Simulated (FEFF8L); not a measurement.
# TaSe₂: extended fine structure at the Se K edge

TaSe₂, hexagonal, space group P6₃/mmc (No. 194); a = 3.460 Å and c = 25.180 Å. The EXAFS of one Se site was computed with FEFF from the structure: scattering paths within 5.3 Å, amplitude factor 1. Left: the oscillations, weighted by k². Right: the size of their Fourier transform over k from 3 to 14.5 1/Å. Ticks at the foot mark the neighbours' distances.

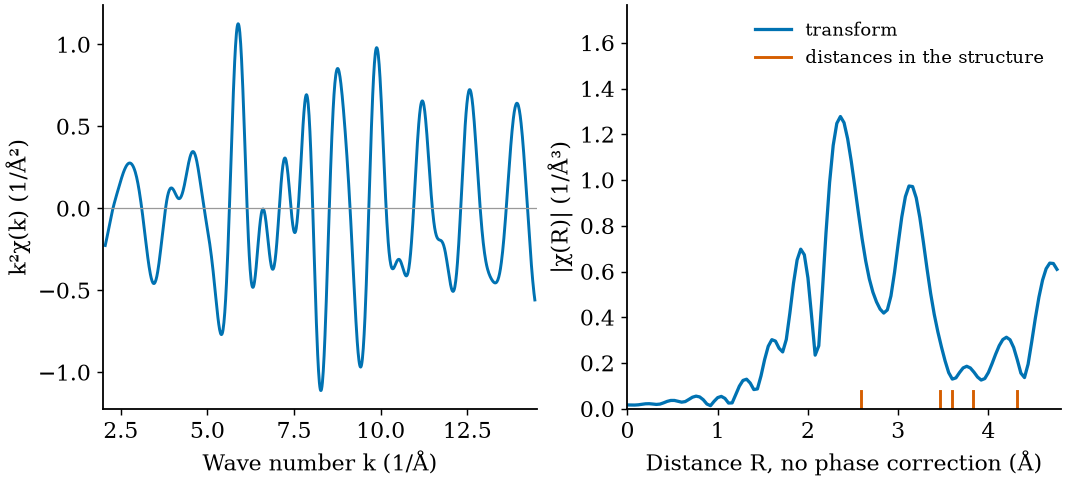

The nearest neighbours are three Ta at 2.58 Å, six Se at 3.46 Å, three Se at 3.60 Å and three Se at 3.83 Å. The transform's peaks needn't stand at these distances: no phase correction is made, shells interfere, scattering over several neighbours adds peaks of its own, and a heavy neighbour alone can give two peaks. The crystal has two inequivalent Se sites, over which a measurement averages. The highest peak lies at 2.36 Å. The damping is that of 77 K in a Debye model with an assumed Debye temperature of 190 K. One Debye temperature serves for all pairs, so stiff bonds are damped too much and soft ones too little.

Cost of the run (FEFF8L, EXAFS paths, TaSe2, core hole full): 0.56 s of wall time on 1 thread of Arm Neoverse V1, shared host.
